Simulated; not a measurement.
# Dielectric function and optical constants of LiTaO3

What colour and refractive index does LiTaO3 have at this level of theory?

Calculated with an electronic-structure code; DFT, PBE, plane-wave PAW, default files, scalar-relativistic, independent-particle optical response without local fields.

## Step 1: Set-up

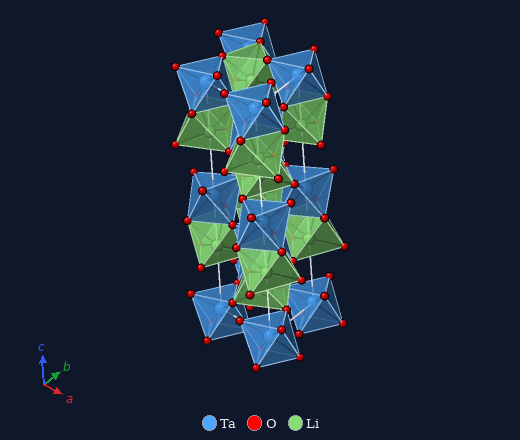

Start, viewed slightly off an axis; tantalum blue, oxygen red, lithium green. This picture shows the conventional cell, with its axes. Some periodic images of atoms are drawn too.

## Step 2: Ground state and bands

First the ground state: is it a metal or has it a gap?

This step: DFT, PBE, plane-wave PAW, default files, scalar-relativistic, ground state.

Contents of input.yaml:

```yaml
crystal:
  lattice:
    - [2.577, 1.4878316437, 4.5943333333]
    - [-2.577, 1.4878316437, 4.5943333333]
    - [0.0, -2.9756632874, 4.5943333333]
  atoms:
    - { symbol: Ta, position: [0.4991, 0.4991, 0.4991] }
    - { symbol: Ta, position: [0.9991, 0.9991, 0.9991] }
    - { symbol: O, position: [0.1363, 0.77357, 0.38073] }
    - { symbol: O, position: [0.77357, 0.38073, 0.1363] }
    - { symbol: O, position: [0.38073, 0.1363, 0.77357] }
    - { symbol: O, position: [0.88073, 0.27357, 0.6363] }
    - { symbol: O, position: [0.6363, 0.88073, 0.27357] }
    - { symbol: O, position: [0.27357, 0.6363, 0.88073] }
    - { symbol: Li, position: [0.2192, 0.2192, 0.2192] }
    - { symbol: Li, position: [0.7192, 0.7192, 0.7192] }
kpoints:
  mp_grid: { grid: [5, 5, 5] }
  band_path:
    path:
      - [[0.0, 0.0, 0.0], [0.5, 0.0, 0.0], [0.5, 0.23658182, -0.23658182]]
      - [[0.76341818, 0.5, 0.23658182], [0.5, 0.5, 0.5], [0.0, 0.0, 0.0], [0.36829091, 0.0, -0.36829091]]
      - [[0.63170909, 0.36829091, 0.0], [0.5, 0.5, 0.0], [0.63170909, 0.63170909, 0.23658182], [0.5, 0.5, 0.5]]
      - [[0.5, 0.0, 0.0], [0.76341818, 0.36829091, 0.36829091]]
    npoints: 6
scf:
  occupations: { method: fermi_dirac, width: 0.05 }
  n_extra_bands: 14
hamiltonian:
  xc: pbe
  pseudopotentials: { kind: paw }
output:
  forces: true
  stress: true
  populations: true
  write_bands: true
```

Launch:

```
> dft run input.yaml --threads 4 --pin off --max-ram 8192MiB --backend cpu --events-out ev --progress --plain --runs-dir out
```

Numbers of over 12 decimals in the logs are rounded to 6 here.

The log of the run:

```text
scf.n_extra_bands = 14 over 34 filled bands (N_el = 68.0): the run solves 48 bands
Engine: dft, x86_64-unknown-linux-gnu
Pseudopotentials: kind: paw
Pseudopotential: Ta, paw, valence charge 13, recommended cutoff 420 eV (normal), Ta.paw
Pseudopotential: O, paw, valence charge 6, recommended cutoff 420 eV (normal), O.paw
Pseudopotential: Li, paw, valence charge 3, recommended cutoff 420 eV (normal), Li.paw
Functional definition: PBE
  parameter kappa = 0.804
  parameter beta = 0.066725
  exchange = pbe_x(kappa = kappa, mu = beta*pi^2/3)
  correlation = pbe_c(beta = beta)
Crystal: 10 atoms, lattice volume = 105.692 Å³
Basis set: ecut = 420 eV, 2079 PW (Γ), exchange–correlation on 80×80×80 points (8 copies of the dense FFT grid, shifted against one another)
Bands: 48, of which v1, the nominal top of the filled ones, is band 34 counted from 1 (33 counted from 0)
Symmetry: 6 space group operations
Space group: R3c (ITA 161), of the structure as read, at distance tolerance 4.7e-5 Å
k-points: 19 of 125 (time reversal used)
Non-local potential: Ta, projectors of the file, l = 0: 3, l = 1: 2, l = 2: 2, l = 3: 1
Non-local potential: O, projectors of the file, l = 0: 2, l = 1: 2, l = 2: 1
Non-local potential: Li, projectors of the file, l = 0: 3, l = 1: 2, l = 2: 1
PAW form: soft (Blöchl's): semilocal exchange-correlation on the pseudo side does not see the compensation charge
PAW one-centre angular grid: Ta, 590 points (default); XC on 64 Gauss nodes
PAW one-centre angular grid: O, 110 points (default); XC on 64 Gauss nodes
PAW one-centre angular grid: Li, 110 points (default); XC on 64 Gauss nodes
Initial density: superposition of atomic densities (neutral atoms: chi_scale 0, normalization atom), corrected by the library's trained network
Initial wavefunctions: pseudopotential atomic-orbital guess
Functional: x = pbe(κ = 0.804, μ = 0.219515), c = pbe(β = 0.066725)
SCF iter   1: F=—  HF=-23690.728997 eV  |F-HF|=—  |Δ(HF+E_count)|=         —  Δρ=1.40e-3  dr2=7.56e-4  ethr=1.77e-3  ⟨swp⟩=6.0  Hψ=3689  notcnv=0  defer=42
preconditioner: auto → Resta (q_TF=auto, 2.535 Å⁻¹)  ε∞=4.3  [insulator: Δε(μ)=3.904 eV  Ē_g=13.876 eV  σ=0.050 eV  W_gap=1.00  n_scr=26 (ndim 8)  ℏωp=25.0 eV  f_vac=0.018  D(μ)=0.00/eV (n_scr^D=0)  ε∞_Penn≈4.3]
SCF iter   2: F=—  HF=-23690.730281 eV  |F-HF|=—  |Δ(HF+E_count)|=   1.28e-3  Δρ=7.78e-4  dr2=1.81e-4  ethr=1.11e-6  ⟨swp⟩=2.0  Hψ=1710  notcnv=0  defer=67
SCF iter   3: F=—  HF=-23690.730924 eV  |F-HF|=—  |Δ(HF+E_count)|=   6.43e-4  Δρ=3.29e-4  dr2=6.64e-5  ethr=2.66e-7  ⟨swp⟩=2.0  Hψ=1222  notcnv=0  defer=67
SCF iter   4: F=—  HF=-23690.730983 eV  |F-HF|=—  |Δ(HF+E_count)|=   5.87e-5  Δρ=5.95e-5  dr2=2.77e-6  ethr=9.77e-8  ⟨swp⟩=2.0  Hψ=1067  notcnv=0  defer=67
SCF iter   5: F=—  HF=-23690.730986 eV  |F-HF|=—  |Δ(HF+E_count)|=   3.26e-6  Δρ=1.65e-5  dr2=2.63e-7  ethr=4.07e-9  ⟨swp⟩=2.0  Hψ=1221  notcnv=0  defer=67
SCF iter   6: F=-23690.730986 eV  HF=-23690.730986 eV  |F-HF|=2.94e-8  |Δ(HF+E_count)|=   4.13e-7  Δρ=4.36e-6  dr2=1.84e-8  ethr=1.47e-10  ⟨swp⟩=10.5  Hψ=3672  notcnv=0
SCF 1 converged in 6 iterations: F = -23690.730986 eV  dr2 = 1.84e-8
  greatest PAW one-centre occupation: 1.000 electrons in one spin orbital (limit 2), on the Li atom at site 9 (counted from 0), in its partial waves of l = 0
NSCF: frozen V_eff on 58 k-points
SCF converged after 6 iterations
Free energy (F): -23690.730986 eV
Harris-Foulkes:  -23690.730986 eV  (|F-HF|=2.94e-8)
Internal energy: -23690.730986 eV  (E = F + TS)
E sigma→0 (E₀):  -23690.730986 eV
Fermi energy:    9.681109 eV
--- Per-component energies (eV) ---
  E_band       = -589.042269
  E_kinetic    = 1827.070901
  E_local      = -3995.489702  (includes V_loc(G=0)·N_el)
  E_nonlocal   = 250.537876
  E_hartree    = 1399.007002
  E_xc         = -902.094586
  E_vxc        = -1001.778379  (∫ρ·V_xc dr)
  E_paw        = -17785.352724  (= ΣΔE_a)
  E_vpaw       = -467.410770  (= ΣTr[D̂ρ^β])
  E_aug_tail   = 0.015201  (compensation charges beyond the density's cutoff)
  E_ewald      = -4484.424955
  E_smearing   = -0.000000  (= −TS)
  E_closure    = -0.000000  (closes the sum)
  Σ components = -23690.730986   (vs F -23690.730986, Δ=0.00e0)
--- Forces (eV/Å), atoms counted from 1 ---
  atom   1  Ta     0.00000000    -0.00000000     0.15994941
  atom   2  Ta     0.00000000     0.00000000     0.15994941
  atom   3  O     -0.17525870    -0.12021247    -0.03732650
  atom   4  O     -0.01647770     0.21188472    -0.03732650
  atom   5  O      0.19173640    -0.09167225    -0.03732650
  atom   6  O      0.01647770     0.21188472    -0.03732650
  atom   7  O     -0.19173640    -0.09167225    -0.03732650
  atom   8  O      0.17525870    -0.12021247    -0.03732650
  atom   9  Li    -0.00000000    -0.00000000    -0.04798276
  atom  10  Li    -0.00000000     0.00000000    -0.04798276
  max |Σ_I F_I| component: 2.57e-5 eV/Å
--- Stress (GPa, compression-positive) ---
        5.250226       0.000000       0.000000
        0.000000       5.250226      -0.000000
        0.000000      -0.000000       5.222654
  P = ⅓ Tr σ = 5.2410 GPa (52.410 kbar)
--- Band table (eV; the first three rows and the last of 19) ---
  k-point 0: bands = [... 30 lower, 7.2133, 7.3407, 7.6843, 7.6843, 11.6132, 11.6132, 11.9564, 13.6522, ... 10 higher]
  k-point 1: bands = [... 30 lower, 7.3205, 7.3706, 7.5320, 7.6233, 11.8072, 11.8073, 12.1807, 13.6467, ... 10 higher]
  k-point 2: bands = [... 30 lower, 7.3005, 7.3827, 7.4700, 7.5507, 12.1787, 12.3516, 12.8283, 13.1348, ... 10 higher]
  k-point 18: bands = [... 30 lower, 7.1733, 7.2919, 7.3072, 7.4668, 12.6012, 12.6785, 13.0169, 13.2684, ... 10 higher]
--- Löwdin populations: 10 sites ---
  site symbol       q [e]
     0     Ta     11.2925
     1     Ta     11.2925
     2      O      6.7534
     3      O      6.7534
     4      O      6.7534
     5      O      6.7534
     6      O      6.7534
     7      O      6.7534
     8     Li      2.2741
     9     Li      2.2741
  spilling = 0.005091 (of n_electrons = 68.000000)
```

The job ended after 4 s (4 threads of Intel Xeon Platinum 8488C (Sapphire Rapids), shared host; peak memory 0.59 GiB; 15 s of CPU time).

Read-outs, printed or worked out from the files:

- free energy: -23690.7310 eV
- Fermi energy: 9.681 eV
- gap by band count: 3.915 eV
- electrons: 68
- symmetry operations: 6
- pressure: 5.241 GPa
- gap on the k-mesh: 3.915 eV
- volume: 105.7 Å³
- gap on the path: 3.909 eV
- least direct gap on the path: 3.929 eV

There is a gap, 3.91 eV on the path, so no carriers' term is needed. The cell is left with a pressure of 5.2 GPa and forces up to 0.22 eV/Å, as it stands unrelaxed at this level.

Electronic bands along the path, in eV, zero at the Fermi level; v1 is the highest filled band, c1 the lowest empty one:

```tsv
point	v4	v3	v2	v1	c1	c2	c3	c4
Γ	-2.47	-2.34	-2.00	-2.00	1.93	1.93	2.27	3.97
L	-2.33	-2.33	-2.22	-2.22	2.71	2.71	3.38	3.38
B1	-2.66	-2.66	-2.29	-2.29	2.48	2.48	3.33	3.33
jump to B	-2.66	-2.66	-2.29	-2.29	2.48	2.48	3.33	3.33
Z	-2.28	-2.28	-2.28	-2.28	3.29	3.29	3.58	3.58
Γ	-2.47	-2.34	-2.00	-2.00	1.93	1.93	2.27	3.97
X	-2.80	-2.50	-2.41	-2.13	2.12	2.65	3.31	3.37
jump to Q	-2.80	-2.50	-2.41	-2.13	2.12	2.65	3.31	3.37
F	-2.84	-2.55	-2.41	-2.24	1.99	2.63	3.23	3.30
P1	-2.78	-2.75	-2.48	-2.14	2.40	2.67	3.26	3.45
Z	-2.28	-2.28	-2.28	-2.28	3.29	3.29	3.58	3.58
jump to L	-2.33	-2.33	-2.22	-2.22	2.71	2.71	3.38	3.38
P	-2.78	-2.75	-2.48	-2.14	2.40	2.67	3.26	3.45
```

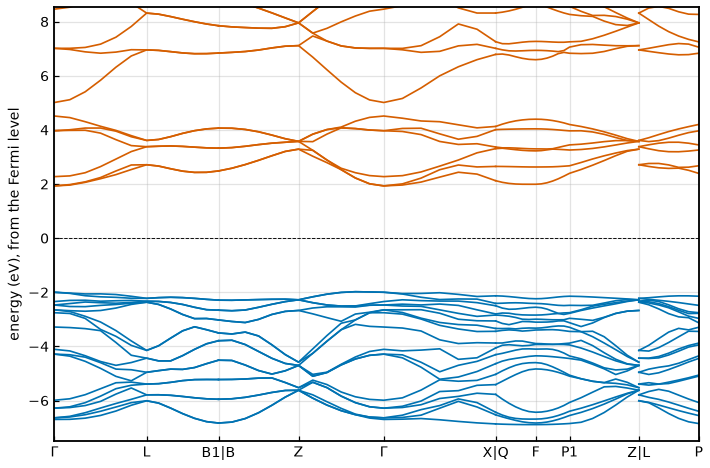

Electronic bands along the path; lines of filled and empty bands in two colours.

## Step 3: Spectrum

With the density converged, the vertical transitions are summed over the zone.

This step: DFT, PBE, plane-wave PAW, default files, scalar-relativistic, independent-particle optical response without local fields.

input.yaml, the sections that differ from step 2:

```yaml
kpoints:
  mp_grid: { grid: [5, 5, 5] }
scf:
  occupations: { method: fixed }
output:
  optics:
    e_range: [0, 14]
    de: 0.05
    sigma: 0.1
    nscf_kmesh: { grid: [6, 6, 6] }
    bands: { spectra_wanted_up_to: 14 }
# crystal, hamiltonian: as in step 2
```

The log of the run:

```text
[...]
Crystal: 10 atoms, lattice volume = 105.692 Å³
Basis set: ecut = 420 eV, 2079 PW (Γ)
Bands: 44, of which v1, the nominal top of the filled ones, is band 34 counted from 1 (33 counted from 0)
Symmetry: 6 space group operations
[...]
k-points: 19 of 125 (time reversal used)
[...]
SCF iter   1: F=—  HF=-23690.729263 eV  |F-HF|=—  |Δ(HF+E_count)|=         —  Δρ=1.40e-3  dr2=7.24e-4  ethr=1.77e-3  ⟨swp⟩=4.9  Hψ=3024  notcnv=0  defer=138
[...]
SCF iter   9: F=-23690.731056 eV  HF=-23690.731056 eV  |F-HF|=7.28e-12  |Δ(HF+E_count)|=  2.55e-11  Δρ=4.59e-8  dr2=1.81e-12  ethr=1.00e-12  ⟨swp⟩=10.9  Hψ=2892  notcnv=0
SCF 1 converged in 9 iterations: F = -23690.731056 eV  dr2 = 1.81e-12
[...]
NSCF: frozen V_eff on 32 k-points
[...]
output.optics: what the bands over the 70 summed would add to eps1, eps2 and the energy-loss function is held between a lower and an upper bound (8 Lanczos steps). eps1, eps2 and their loss function (loss_summed_bands) are given on every row as the summed bands alone make them. Along an axis, on a row where the two bounds hold the loss function to about 1 % of the greater of itself and 0.5 % of |1/eps|, its cell (loss_completed) is given, with the completed eps1 and eps2 that it is formed of (a cell that is left empty reads nan in the table and null in the record). The two bounds hold it so along every axis on all 281 rows up to 14.000 eV. [rest of the remark cut]
SCF converged after 9 iterations
Free energy (F): -23690.731056 eV
[...]
Internal energy: -23690.731056 eV  (E = F + TS)
E sigma→0 (E₀):  -23690.731056 eV
Fermi energy:    7.698703 eV
[...]
--- Band table (eV; the first three rows and the last of 19) ---
  k-point 0: bands = [... 30 lower, 7.2134, 7.3407, 7.6843, 7.6843, 11.6132, 11.6132, 11.9564, 13.6522, ... 6 higher]
  k-point 1: bands = [... 30 lower, 7.3206, 7.3706, 7.5320, 7.6234, 11.8072, 11.8073, 12.1808, 13.6467, ... 6 higher]
  k-point 2: bands = [... 30 lower, 7.3005, 7.3827, 7.4700, 7.5507, 12.1788, 12.3516, 12.8283, 13.1348, ... 6 higher]
  k-point 18: bands = [... 30 lower, 7.1734, 7.2920, 7.3072, 7.4668, 12.6012, 12.6785, 13.0169, 13.2684, ... 6 higher]
```

Wall time 32 s (4 threads); peak memory 1.5 GiB; 2 min of CPU time.

This step gave:

| Property | Result |
| --- | --- |
| electronic dielectric constant ε∞, mean over x, y and z (by symmetry where fewer were run) | 5.219 |
| absorption onset, first axis (α over 10⁴ cm⁻¹, or the direct gap if that lies higher) | 3.935 eV |
| main peak of Im epsilon, first axis | 5.694 eV |
| least direct gap on the mesh | 3.929 eV |
| bands summed | 70 |
| spectra valid up to | 23.24 eV |
| program's estimate of the k-sum error in Im epsilon | 0.14 % |
| electrons in the f-sum | 41.48 |

The Im ε has structure finer than the step of the table below, so its rows give means over 0.5 eV, whole bins alone (the curve runs from 0 to 14 eV). Peaks (eV: height): E ∥ x or y 5.70: 9.20, 9.20: 4.94; E ∥ z 4.95: 10.2, 5.95: 8.63, 9.30: 5.86, 11.35: 4.44.

Table of Im ε by photon energy; means over each step:

```tsv
photon energy (eV)	E ∥ x or y	E ∥ z
3.5	5.3e-5	0
4.0	0.451	0.197
4.5	5.20	6.14
5.0	8.19	9.07
5.5	8.50	5.91
6.0	8.02	7.92
6.5	5.64	5.39
7.0	3.42	2.66
7.5	2.23	1.75
8.0	1.87	1.94
8.5	2.11	2.23
9.0	3.92	4.17
9.5	4.52	4.87
10.0	4.07	3.66
10.5	3.48	3.47
11.0	3.42	3.50
11.5	3.51	3.69
12.0	2.67	2.30
12.5	2.53	2.15
13.0	2.31	2.26
13.5	2.23	2.29
```

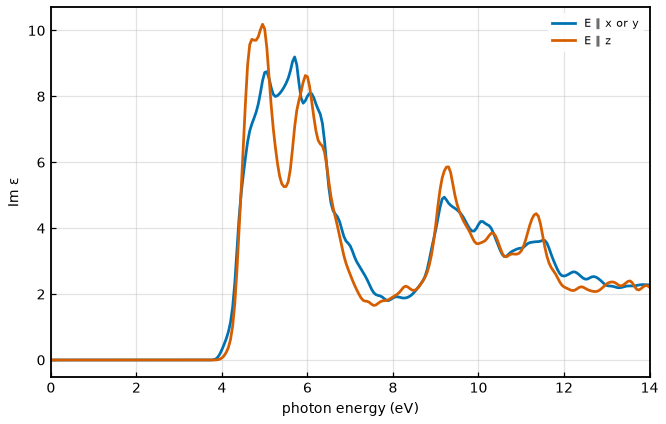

Im ε, plotted against photon energy.

The Re ε by photon energy:

```tsv
photon energy (eV)	E ∥ x or y	E ∥ z
0	5.26	5.14
1	5.36	5.23
2	5.69	5.56
3	6.49	6.34
4	9.43	9.14
5	7.47	4.56
6	2.21	2.07
7	0.106	0.00945
8	2.08	2.58
9	3.99	4.71
10	1.55	1.24
11	1.06	1.38
12	0.311	0.0142
13	0.335	0.717
14	0.330	0.151
```

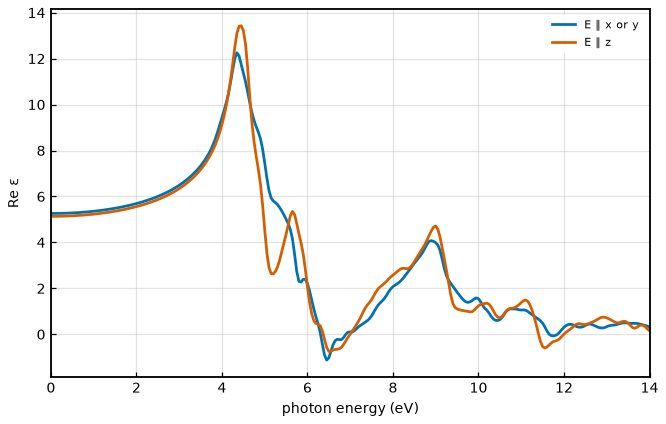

Re ε, plotted against photon energy.

Values under 1 per cm are given as 1. Absorption coefficient against photon energy:

```tsv
photon energy (eV)	E ∥ x or y (1/cm)	E ∥ z (1/cm)
0.00	1	1
1.00	1	1
2.00	1	1
3.00	1	1
4.00	20839	4255
5.00	7.2e5	9.1e5
6.00	1.1e6	1.1e6
7.00	9.2e5	8.1e5
8.00	4.9e5	4.6e5
9.00	8.2e5	8.0e5
10.00	1.2e6	1.1e6
11.00	1.2e6	1.2e6
12.00	1.3e6	1.3e6
13.00	1.3e6	1.2e6
14.00	1.4e6	1.4e6
```

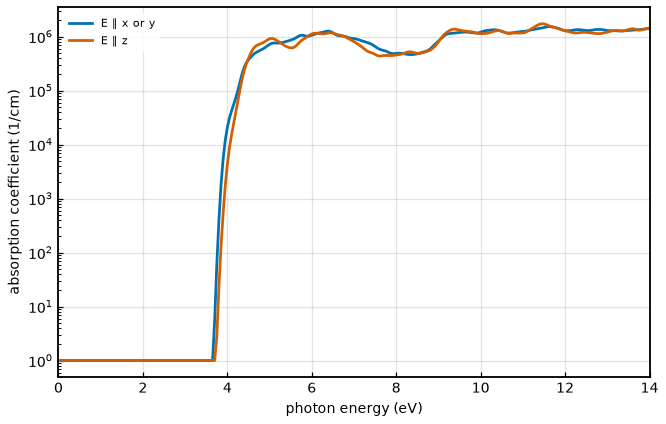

Absorption coefficient against photon energy.

The loss function −Im 1/ε at q → 0 has structure finer than the step of the table below, so its rows give means over 1 eV, whole bins alone (the curve runs from 0 to 14 eV). Peaks (eV: height): E ∥ x or y 7.5: 0.408, 13.2: 0.438; E ∥ z 7.2: 0.459, 10.6: 0.294, 12.2: 0.465, 13.7: 0.457.

The loss function −Im 1/ε at q → 0 by energy loss; means over each step:

```tsv
energy loss (eV)	E ∥ x or y	E ∥ z
3	0	0
4	0.00790	0.00533
5	0.0660	0.0876
6	0.119	0.122
7	0.298	0.341
8	0.261	0.203
9	0.143	0.131
10	0.226	0.241
11	0.273	0.256
12	0.354	0.406
13	0.417	0.419
```

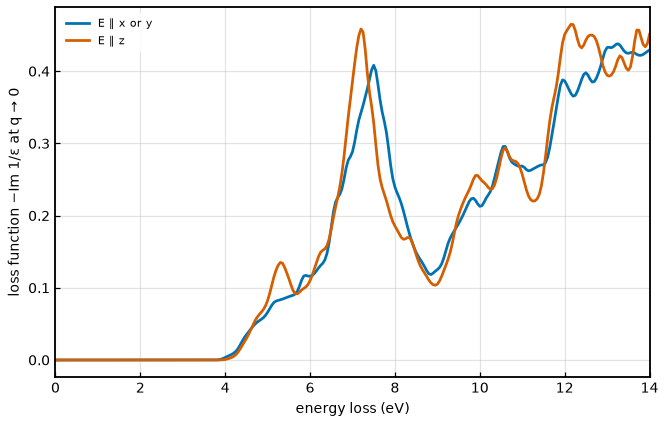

Loss function −Im 1/ε at q → 0, plotted against energy loss.

The reflectivity at normal incidence has structure finer than the step of the table below, so its rows give means over 0.5 eV, whole bins alone (the curve runs from 0 to 14 eV). Peaks (eV: height): E ∥ x or y 6.40: 38.7, 10.30: 23.9, 11.65: 25.5; E ∥ z 4.60: 36.7, 6.05: 36.0, 9.35: 27.9, 11.50: 30.6.

The reflectivity at normal incidence by photon energy; means over each step:

```tsv
photon energy (eV)	E ∥ x or y (%)	E ∥ z (%)
0.5	15.5	15.1
1.0	15.7	15.3
1.5	16.1	15.7
2.0	16.8	16.4
2.5	17.7	17.3
3.0	19.1	18.7
3.5	21.3	20.9
4.0	26.0	25.6
4.5	32.4	34.8
5.0	33.1	34.7
5.5	33.3	26.7
6.0	34.7	34.3
6.5	34.9	34.1
7.0	25.0	22.2
7.5	14.4	9.38
8.0	9.80	10.7
8.5	12.4	13.1
9.0	20.2	21.4
9.5	23.2	25.7
10.0	22.3	20.9
10.5	21.4	20.8
11.0	20.2	19.7
11.5	23.7	28.1
12.0	20.7	21.1
12.5	19.0	16.1
13.0	18.0	15.5
13.5	16.6	17.2
```

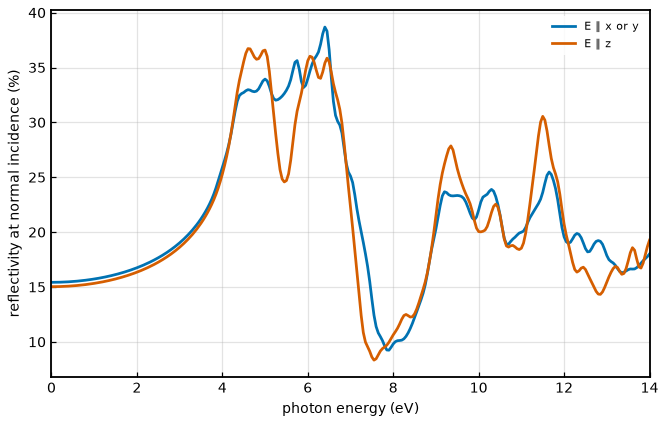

Reflectivity at normal incidence, plotted against photon energy.

Optical constants at common wavelengths, from n + ik = √ε:

```tsv
wavelength (nm)	n xy	k xy	R (%) xy	1/α xy	n z	k z	R (%) z	1/α z
1550	2.31	0.000	15.6	over 1 mm	2.28	0.000	15.2	over 1 mm
1064	2.32	0.000	15.8	over 1 mm	2.29	0.000	15.4	over 1 mm
800	2.35	0.000	16.2	over 1 mm	2.32	0.000	15.8	over 1 mm
633	2.38	0.000	16.7	over 1 mm	2.35	0.000	16.3	over 1 mm
450	2.49	0.000	18.3	over 1 mm	2.47	0.000	17.9	over 1 mm
308	3.10	0.064	26.2	385 nm	3.05	0.016	25.7	1.5 µm
248	3.08	1.416	33.9	14 nm	2.79	1.797	36.6	11 nm
```

Rows near the edge hang on the gap, which this functional as a rule makes too small, and phonon-assisted absorption is left out.

A film 1 µm thick would pass 71 % of daylight and look colourless, dimmed by reflection in transmission (x = 0.315, y = 0.332).

At 1064 nm the birefringence n(z) − n(x) is -0.028: the crystal is uniaxial negative at this level.

The f-sum over the summed bands holds 41.5 of the cell's 68 electrons outside the frozen cores, 32 of which lie in bands more than 12 eV below the Fermi level, whose transitions come at higher energies. Up to 14 eV the strength has a mean oscillator energy of 7.6 eV, and these transitions give 82 % of ε∞ − 1 along x; the rest comes from higher ones.

(Part 1 of 2 ends here.)

[Logs are printed without paths, hosts, clocks, repeated set-up lines and the standing remarks that a program may print on its own settings, such as how far it seeks lower states.]

[Hosts, paths, dates, database ids (printed as entryN), source tags and the programs' standing remarks are cut or masked in the printed files.]
